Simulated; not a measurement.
# Relaxation around Ga on the Zn site in ZnO

Ga on the Zn site in ZnO, a crystal with space group P6₃mc: charge state −1, in a supercell of 72 atoms. The atoms were relaxed with r²SCAN.

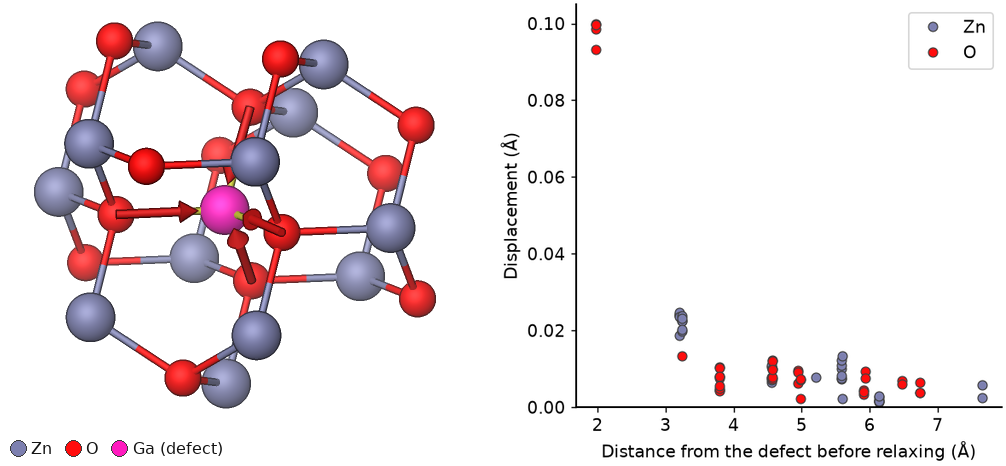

Left: the surroundings of the defect before relaxing, with arrows 15 times as long as the displacements. Right: how far each other atom moves.

The nearest neighbours of the Ga atom are four O. Their distance from it shrinks from 1.97 to 1.87 Å on average. The largest displacement of another atom is 0.10 Å; beyond 4.9 Å, half the shortest distance between a defect and its periodic image, no atom moves by more than 0.02 Å.

Run time: 3.4 min on 4 threads of Arm Neoverse V2, shared host (relaxation of atoms, r2SCAN, Zn35GaO36, 72 atoms, charge -1, k-mesh 1×1×1, cutoff 500 eV).
